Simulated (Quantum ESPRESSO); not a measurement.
# CrTe2: which magnetic order is lowest, part 2 of 2

Wanted: the moments of CrTe2 and the energy of each order that was tried.

Quantum ESPRESSO 7.5; LDA; plane waves with GBRV 1.5 LDA potentials, no spin-orbit coupling.

So far, absolute magnetization (μB): step 2 (start 1: ferro +) 3.31.

## 4. Run 3 (antiferro q=(0,1/2,0) +−)

This order needs a doubled cell of 6 atoms.

The input, pw.in:

```
&CONTROL
  calculation = 'scf'
  prefix = 'pwscf'
  outdir = './tmp'
  pseudo_dir = './pseudo'
  disk_io = 'nowf'
/
&SYSTEM
  ibrav = 0
  celldm(1) = 8
  nat = 6
  ntyp = 3
  ecutwfc = 40
  ecutrho = 280
  nbnd = 36
  occupations = 'smearing'
  smearing = 'fd'
  degauss = 0.00367493
  nspin = 2
  starting_magnetization(1) = 0.2143
  starting_magnetization(2) = -0.2143
  starting_magnetization(3) = 0
/
&ELECTRONS
  conv_thr = 1.2d-08
  electron_maxstep = 150
  mixing_beta = 0.3
/
ATOMIC_SPECIES
Cr1    51.9961 cr_lda_v1.5.uspp.F.UPF
Cr2    51.9961 cr_lda_v1.5.uspp.F.UPF
Te    127.6000 te_lda_v1.uspp.F.UPF
CELL_PARAMETERS alat
   0.9125628217029    0.0000000000000    0.0000000000000
  -0.9125628217265    1.5806051723159    0.0000000000000
   0.0000000000000    0.0000000000000    1.4644322082627
ATOMIC_POSITIONS crystal
Cr1     0.0000000000    0.0000000000    0.5000000000
Cr2     0.0000000000    0.5000000000    0.5000000000
Te      0.3333333300    0.3333333350    0.2521245300
Te      0.3333333300    0.8333333350    0.2521245300
Te      0.6666666700    0.1666666650    0.7478754700
Te      0.6666666700    0.6666666650    0.7478754700
K_POINTS automatic
6 3 6 0 0 0
```

On the command line:

```
$ OMP_NUM_THREADS=1 mpirun -n 4 pw.x -nk 4 -in pw.in > pw.out
```

Output:

```text
     [... lines left out ...]
Program PWSCF v.7.5 starts
     [... lines left out ...]
     number of atoms/cell      =            6
     [... lines left out ...]
     number of electrons       =        52.00
     number of Kohn-Sham states=           36
     kinetic-energy cutoff     =      40.0000  Ry
     charge density cutoff     =     280.0000  Ry
     scf convergence threshold =      1.2E-08
     [... lines left out ...]
      4 Sym. Ops., with inversion, found
     [... lines left out ...]
     number of k points=    40  Fermi-Dirac smearing, width (Ry)=  0.0037
     [... lines left out ...]
     iteration # 13     ecut=    40.00 Ry     beta= 0.30
     [... lines left out ...]
     Magnetic moment per site  (integrated on atomic sphere of radius R)
     atom   1 (R=0.264)  charge= 12.5103  magn=  2.5793
     atom   2 (R=0.264)  charge= 12.5103  magn= -2.5792
     atom   3 (R=0.264)  charge=  3.1622  magn=  0.0206
     atom   4 (R=0.264)  charge=  3.1622  magn= -0.0206
     atom   5 (R=0.264)  charge=  3.1622  magn= -0.0206
     atom   6 (R=0.264)  charge=  3.1622  magn=  0.0206
     [... lines left out ...]
     the Fermi energy is     7.1717 ev
!    total energy              =    -457.14097213 Ry
     estimated scf accuracy    <          7.1E-09 Ry
     smearing contrib. (-TS)   =      -0.00217372 Ry
     [... lines left out ...]
     total magnetization       =     0.00 Bohr mag/cell
     absolute magnetization    =     6.02 Bohr mag/cell
     convergence has been achieved in  13 iterations
```

Wall time 2 min (4 MPI ranks of Arm Neoverse N1, shared host); peak memory 0.97 GiB; 8.1 min of CPU time.

Spin moment in the atom's sphere by atom:

```
atom  spin moment in the atom's sphere (μB)
 Cr1                                   2.58
 Cr2                                  -2.58
 Te3                                   0.02
 Te4                                  -0.02
 Te5                                  -0.02
 Te6                                   0.02
```

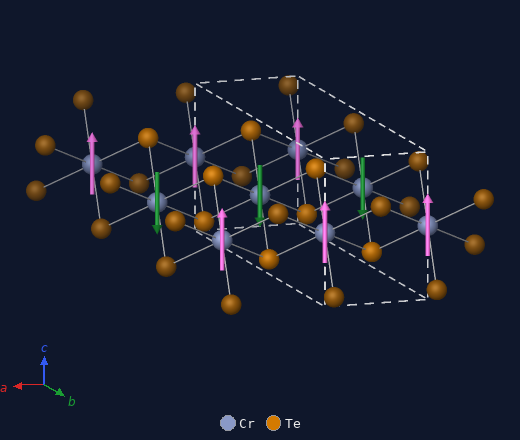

Spin moment in the atom's sphere as arrows, the longest 2.58 μB. Up and down stand for the sign. Arrows give size and sign along the axis of quantisation, drawn up and down the page. The two directions have two colours. 2×1×1 cells are drawn. Some periodic images of atoms are drawn too.

This step gave:

- smearing term TS: 0.02957 eV
- magnetization: 0 μB
- absolute magnetization: 6.018 μB
- final state: antiferromagnetic

## 5. Run 4 (no spin polarisation)

The input, pw.in:

```
&CONTROL
  calculation = 'scf'
  prefix = 'pwscf'
  outdir = './tmp'
  pseudo_dir = './pseudo'
  disk_io = 'nowf'
/
&SYSTEM
  ibrav = 0
  celldm(1) = 8
  nat = 3
  ntyp = 2
  ecutwfc = 40
  ecutrho = 280
  nbnd = 20
  occupations = 'smearing'
  smearing = 'fd'
  degauss = 0.00367493
/
&ELECTRONS
  conv_thr = 6d-09
  electron_maxstep = 150
  mixing_beta = 0.3
/
ATOMIC_SPECIES
Cr     51.9961 cr_lda_v1.5.uspp.F.UPF
Te    127.6000 te_lda_v1.uspp.F.UPF
CELL_PARAMETERS alat
   0.9125628217029    0.0000000000000    0.0000000000000
  -0.4562814108632    0.7903025861580    0.0000000000000
   0.0000000000000    0.0000000000000    1.4644322082627
ATOMIC_POSITIONS crystal
Cr      0.0000000000    0.0000000000    0.5000000000
Te      0.3333333300    0.6666666700    0.2521245300
Te      0.6666666700    0.3333333300    0.7478754700
K_POINTS automatic
6 6 6 0 0 0
```

Output:

```text
     [... lines left out ...]
Program PWSCF v.7.5 starts
     [... lines left out ...]
     number of atoms/cell      =            3
     [... lines left out ...]
     number of electrons       =        26.00
     number of Kohn-Sham states=           20
     kinetic-energy cutoff     =      40.0000  Ry
     charge density cutoff     =     280.0000  Ry
     scf convergence threshold =      6.0E-09
     [... lines left out ...]
     12 Sym. Ops., with inversion, found
     [... lines left out ...]
     number of k points=    34  Fermi-Dirac smearing, width (Ry)=  0.0037
     [... lines left out ...]
     iteration # 13     ecut=    40.00 Ry     beta= 0.30
     [... lines left out ...]
     the Fermi energy is     7.3171 ev
!    total energy              =    -228.52555872 Ry
     estimated scf accuracy    <          3.4E-09 Ry
     smearing contrib. (-TS)   =      -0.00356232 Ry
     [... lines left out ...]
     convergence has been achieved in  13 iterations
```

Run time: 15 s. Hardware: 4 MPI ranks; peak memory 0.39 GiB; 61 s of CPU time.

Read from the output:

```
smearing term TS : 0.04847 eV
final state      : non-magnetic (no spin polarisation)
```

## 6. Energies of the orders

An order is kept where moments of 0.15 μB or more survive with the typed signs; meshes match where a doubled cell samples the same k points as the first cell.

Orders:

```
                     start        final state  typed order kept  energy over the lowest (meV a seeded atom)  largest site moment (μB)  net moment (μB a cell of the first run)  mesh matched  CPU time (s)
                   ferro +      ferromagnetic               yes                                           0                     2.638                                    2.405           yes         117.8
antiferro q=(0,1/2,1/2) +-  antiferromagnetic               yes                                        66.3                      2.58                                        0           yes         530.2
  antiferro q=(0,1/2,0) +-  antiferromagnetic               yes                                        62.4                     2.579                                        0           yes           486
      no spin polarisation       non-magnetic                 -                                       673.7                         0                                        0           yes         61.34
```

## 7. Couplings from the energies

E = −Σ J e·e over ordered pairs of unit vectors, so each pair counts twice. As many shells are taken as there are differences of energy, so the couplings are solved for and no residual tests the model; further shells are folded in, and shells whose pairs keep their relative signs in all orders cancel and are not probed. Couplings from the energies:

```
 pair  distance (Å)  neighbours an atom  J (meV)
Cr-Cr         3.863                   6      7.8
Cr-Cr           6.2                   2   0.9755
```

## 8. Results

| Property | Result |
| --- | --- |
| lowest state found | ferromagnetic (from ferro +) |
| largest site moment | 2.64 μB |
| next state with moments | antiferromagnetic, 62.4 meV a seeded atom higher |
| state without moments | 674 meV a seeded atom higher |
| J of the weightiest shell (Cr-Cr, 3.86 Å; E = −Σ J e·e, ordered pairs) | 7.80 meV |

What this shows: Forming the moments gains more than four times the spread of the orders, as local moments do. The largest moment changes by 2.2 % between the kept orders, as for well localised moments. This is the lowest of 4 collinear or spinless starts, no proof of the ground state.

[Logs and program files are shortened in this print: banners, set-up blocks, solver, clock and traceback lines can be left out without a mark of their own.]

[Logs are printed without paths, hosts, clocks, repeated set-up lines and the standing remarks that a program may print on its own settings, such as how far it seeks lower states.]

[Hosts, paths, dates, database ids (printed as entryN), source tags and the programs' standing remarks are cut or masked in the printed files.]

[Where a cell is said to come from a database of computed structures, the database is the Materials Project.]
